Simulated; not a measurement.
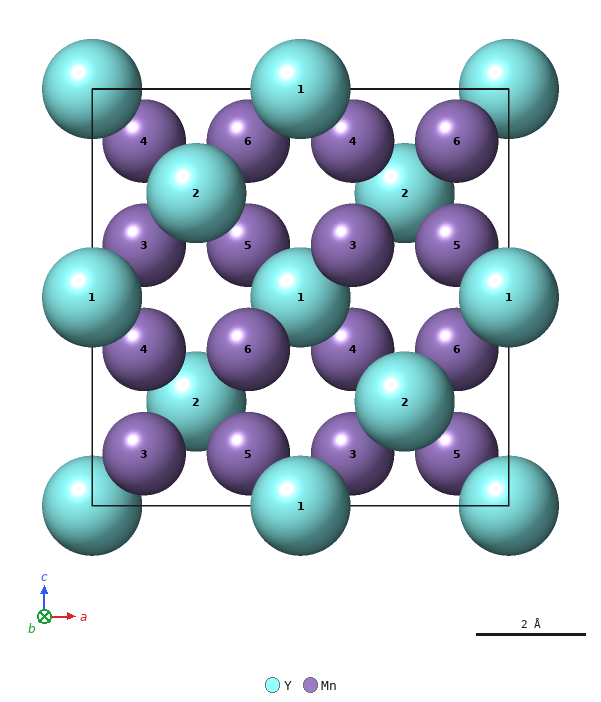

*The input geometry (spheres-only view of the cell 4 times as large as that of the calculation, set on its symmetry axes, along the b axis; atoms are numbered from 1 in the order of the input).*

**Run report: YMn$_{2}$, field-gradient calculation (part 1 of 2)**

The run: field-gradient calculation of YMn$_{2}$ (Fd-3m, 6 atoms in the cell). Method and program: DFT, PBE, plane-wave PAW, default files, scalar-relativistic, spin-polarised.

The structure derives from an entry of the Crystallography Open Database. Figures and captions count atoms from 1; the log counts them from 0 in places.

## The input
```yaml
crystal:
  lattice:
    - [0.0, 3.83, 3.83]
    - [3.83, 0.0, 3.83]
    - [3.83, 3.83, 0.0]
  atoms:
    - { symbol: "Y", position: [0.5, 0.5, 0.5] }
    - { symbol: "Y", position: [0.75, 0.75, 0.75] }
    - { symbol: Mn, position: [0.125, 0.125, 0.125], spin: 4.0 }
    - { symbol: Mn, position: [0.625, 0.125, 0.125], spin: 4.0 }
    - { symbol: Mn, position: [0.125, 0.125, 0.625], spin: 4.0 }
    - { symbol: Mn, position: [0.125, 0.625, 0.125], spin: 4.0 }
magnetization:
  spin_polarized: true
kpoints:
  mp_grid: { grid: [7, 7, 7] }
scf:
  occupations: { method: fermi_dirac, width: 0.05 }
hamiltonian:
  xc: pbe
  pseudopotentials: { kind: paw }
output:
  forces: true
  stress: true
  populations: true
  efg: { quadrupole_moments_barn: { Mn: 0.33 }, contact_densities: true }
```

Run on 1 thread of Arm Neoverse V1, 112 GiB of memory available, shared host.

Launched with:
```bash
dft run input.yaml --threads 1 --pin off --max-ram 3072MiB --backend cpu --events-out ev --progress --plain --runs-dir out
```

## Output
```
Y: output.efg is read without spin–orbit coupling, which moves field gradients at and beside such atoms by some per cent and up to a factor of two; PAW files take it under magnetization.noncollinear and magnetization.spin_orbit
Engine: dft, aarch64-unknown-linux-gnu
Pseudopotentials: kind: paw
Pseudopotential: Y, paw, valence charge 11, recommended cutoff 420 eV (normal), Y.paw
Pseudopotential: Mn, paw, valence charge 15, recommended cutoff 420 eV (normal), Mn.paw
Functional definition: PBE
  parameter kappa = 0.804
  parameter beta = 0.06672455060314922
  exchange = pbe_x(kappa = kappa, mu = beta*pi^2/3)
  correlation = pbe_c(beta = beta)
Crystal: 6 atoms, lattice volume = 112.364 Å³
Basis set: ecut = 420 eV, 2133 PW (Γ), exchange–correlation on 80×80×80 points (8 copies of the dense FFT grid, shifted against one another)
Bands: 59, of which v1, the nominal top of the filled ones, is band 41 counted from 1 (40 counted from 0)
Symmetry: 48 space group operations
Space group: Fd-3m (ITA 227), of the structure as read, at distance tolerance 4.8e-5 Å
Magnetic group: BNS 227.128 (UNI 1630), of the structure as read, at distance tolerance 4.8e-5 Å
k-points: 20 of 343
Non-local potential: Y, projectors of the file, l = 0: 3, l = 1: 2, l = 2: 2, l = 3: 1
Non-local potential: Mn, projectors of the file, l = 0: 3, l = 1: 2, l = 2: 3, l = 3: 1
PAW form: soft (Blöchl's): semilocal exchange-correlation on the pseudo side does not see the compensation charge
PAW one-centre angular grid: Y, 590 points (default); XC on 64 Gauss nodes
PAW one-centre angular grid: Mn, 590 points (default); XC on 64 Gauss nodes
Initial density: superposition of atomic densities (chi_scale 0.1, normalization cell)
Starting moments: Σ|m| = 16 μB on 4 of 6 sites
Initial wavefunctions: pseudopotential atomic-orbital guess
Functional: x = pbe(κ = 0.804, μ = 0.2195149727645171), c = pbe(β = 0.06672455060314922)
iter 1 solved again at ethr=3.02e-3 eV; its pass at ethr=3.10e-3 eV (dr2=2.47e0 eV) is discarded
SCF iter   1: F=—  HF=-23292.176137 eV  |F-HF|=—  |Δ(HF+E_count)|=         —  Δρ=1.18e-1 (↑1.18e-1 ↓7.86e-2)  dr2=2.49e0  dr2_m=9.75e0  M=9.234 μB ∫|m|=10.040 μB  β_m=0.30  ethr=3.02e-3  ⟨swp⟩=1.3  Hψ=9835  notcnv=0
Mixer restart at iter 1: flushing history
preconditioner: auto → Kerker (q_TF=auto, 2.589 Å⁻¹)  [metal: Δε(μ)=0.014 eV  Ē_g=9.707 eV  σ=0.050 eV  W_gap=0.07  n_scr=26 (ndim 8)  ℏωp=23.8 eV  f_vac=0.000  D(μ)=16.44/eV (n_scr^D=258)]
spin=Collinear: Kerker preconditioning applied to the charge; magnetization (m = ρ↑ − ρ↓) channel mixes plain (no charge-response kernel on spin).
SCF iter   2: F=—  HF=-23289.590384 eV  |F-HF|=—  |Δ(HF+E_count)|=    2.59e0  Δρ=2.81e-2 (↑1.84e-2 ↓2.81e-2)  dr2=1.40e0  dr2_m=4.39e-1  M=11.885 μB ∫|m|=12.850 μB  β_m=0.33  ethr=3.02e-3  ⟨swp⟩=2.5  Hψ=3664  notcnv=0
SCF iter   3: F=—  HF=-23290.332742 eV  |F-HF|=—  |Δ(HF+E_count)|=   7.42e-1  Δρ=2.07e-2 (↑1.26e-2 ↓2.07e-2)  dr2=1.08e0  dr2_m=2.17e-1  M=11.734 μB ∫|m|=12.844 μB  β_m=0.67  ethr=1.71e-3  ⟨swp⟩=2.1  Hψ=3136  notcnv=0  defer=187
SCF iter   4: F=—  HF=-23290.928447 eV  |F-HF|=—  |Δ(HF+E_count)|=   5.96e-1  Δρ=4.76e-3 (↑4.76e-3 ↓3.33e-3)  dr2=9.84e-2  dr2_m=6.82e-3  M=11.065 μB ∫|m|=12.908 μB  β_m=0.79  ethr=1.32e-3  ⟨swp⟩=3.0  Hψ=3836  notcnv=0  defer=187
SCF iter   5: F=—  HF=-23290.948092 eV  |F-HF|=—  |Δ(HF+E_count)|=   1.96e-2  Δρ=8.22e-3 (↑8.22e-3 ↓3.67e-3)  dr2=1.43e-1  dr2_m=9.99e-3  M=10.629 μB ∫|m|=12.859 μB  β_m=0.79  ethr=1.20e-4  ⟨swp⟩=2.2  Hψ=3694  notcnv=0  defer=192
SCF iter   6: F=—  HF=-23290.987031 eV  |F-HF|=—  |Δ(HF+E_count)|=   3.89e-2  Δρ=6.14e-3 (↑6.14e-3 ↓3.64e-3)  dr2=1.05e-2  dr2_m=2.32e-2  M=11.215 μB ∫|m|=13.366 μB  β_m=0.89  ethr=1.20e-4  ⟨swp⟩=2.6  Hψ=3631  notcnv=0  defer=192
SCF iter   7: F=—  HF=-23290.991198 eV  |F-HF|=—  |Δ(HF+E_count)|=   4.17e-3  Δρ=4.49e-3 (↑4.49e-3 ↓3.83e-3)  dr2=1.09e-3  dr2_m=1.73e-2  M=11.195 μB ∫|m|=13.509 μB  β_m=0.95  ethr=1.28e-5  ⟨swp⟩=2.2  Hψ=3663  notcnv=0  defer=192
SCF iter   8: F=-23290.989871 eV  HF=-23290.993188 eV  |F-HF|=3.32e-3  |Δ(HF+E_count)|=   1.99e-3  Δρ=2.32e-3 (↑2.32e-3 ↓1.22e-3)  dr2=1.28e-3  dr2_m=2.96e-3  M=11.287 μB ∫|m|=13.675 μB  β_m=0.93  ethr=1.33e-6  ⟨swp⟩=2.0  Hψ=4218  notcnv=0  defer=192
SCF iter   9: F=-23290.985180 eV  HF=-23290.993383 eV  |F-HF|=8.20e-3  |Δ(HF+E_count)|=         —  Δρ=3.22e-3 (↑3.22e-3 ↓4.81e-4)  dr2=1.07e-2  dr2_m=2.98e-3  M=11.237 μB ∫|m|=13.761 μB  β_m=0.93  ethr=1.33e-6  ⟨swp⟩=2.0  Hψ=4526  notcnv=0  defer=192
Mixer restart at iter 9: flushing history
SCF iter  10: F=—  HF=-23290.995748 eV  |F-HF|=—  |Δ(HF+E_count)|=   2.36e-3  Δρ=4.26e-3 (↑4.26e-3 ↓7.29e-4)  dr2=1.19e-2  dr2_m=5.45e-3  M=11.361 μB ∫|m|=13.865 μB  β_m=0.53  ethr=1.33e-6  ⟨swp⟩=2.3  Hψ=4623  notcnv=0  defer=192
SCF iter  11: F=—  HF=-23290.992588 eV  |F-HF|=—  |Δ(HF+E_count)|=   3.16e-3  Δρ=9.36e-4 (↑9.36e-4 ↓2.02e-4)  dr2=5.38e-4  dr2_m=2.39e-4  M=11.305 μB ∫|m|=13.809 μB  β_m=0.83  ethr=1.33e-6  ⟨swp⟩=2.0  Hψ=4579  notcnv=0  defer=192
SCF iter  12: F=—  HF=-23290.992454 eV  |F-HF|=—  |Δ(HF+E_count)|=   1.34e-4  Δρ=1.34e-4 (↑1.02e-4 ↓1.34e-4)  dr2=4.99e-5  dr2_m=2.25e-6  M=11.291 μB ∫|m|=13.783 μB  β_m=0.92  ethr=6.56e-7  ⟨swp⟩=2.2  Hψ=3648  notcnv=0  defer=192
SCF iter  13: F=—  HF=-23290.992484 eV  |F-HF|=—  |Δ(HF+E_count)|=   3.05e-5  Δρ=2.76e-4 (↑2.76e-4 ↓9.19e-5)  dr2=3.21e-5  dr2_m=3.23e-5  M=11.283 μB ∫|m|=13.770 μB  β_m=0.92  ethr=6.09e-8  ⟨swp⟩=2.0  Hψ=3819  notcnv=0  defer=192
SCF iter  14: F=—  HF=-23290.992476 eV  |F-HF|=—  |Δ(HF+E_count)|=   8.30e-6  Δρ=1.29e-5 (↑1.06e-5 ↓1.29e-5)  dr2=3.80e-7  dr2_m=2.75e-8  M=11.284 μB ∫|m|=13.767 μB  β_m=0.92  ethr=3.91e-8  ⟨swp⟩=2.5  Hψ=3765  notcnv=0  defer=192
SCF iter  15: F=—  HF=-23290.992476 eV  |F-HF|=—  |Δ(HF+E_count)|=   1.95e-7  Δρ=5.66e-6 (↑5.66e-6 ↓4.41e-6)  dr2=5.67e-8  dr2_m=9.49e-9  M=11.285 μB ∫|m|=13.769 μB  β_m=0.96  ethr=4.63e-10  ⟨swp⟩=2.5  Hψ=4170  notcnv=0  defer=192
SCF iter  16: F=-23290.992476 eV  HF=-23290.992476 eV  |F-HF|=2.92e-8  |Δ(HF+E_count)|=   2.02e-8  Δρ=2.55e-6 (↑2.55e-6 ↓2.34e-6)  dr2=3.50e-8  dr2_m=6.30e-10  M=11.285 μB ∫|m|=13.768 μB  ethr=6.91e-11  ⟨swp⟩=8.5  Hψ=7995  notcnv=0
SCF 1 converged in 16 iterations: F = -23290.992476 eV  dr2 = 3.50e-8
  greatest PAW one-centre occupation: 1.001 electrons in one spin orbital (limit 2), on the Mn atom at site 3 (counted from 0), in its partial waves of l = 1
Initial density: read from a saved state, or passed on in memory by an earlier SCF of this step, an earlier step, the calling program or the single point that the run made first
Starting moments: Σ|m| = 16 μB on 4 of 6 sites; this step starts from the density that it was given
Initial wavefunctions: those read from a saved state, or passed on in memory by an earlier step or the calling program
iter 1 solved again at ethr=4.27e-11 eV; its pass at ethr=1.22e-6 eV (dr2=3.50e-8 eV) is discarded
```

Time and hardware: the run behind this (6 atoms in its input) took 2.3 min (wall time) on one thread of Arm Neoverse V1. The machine was shared with other jobs. The program was a development build.
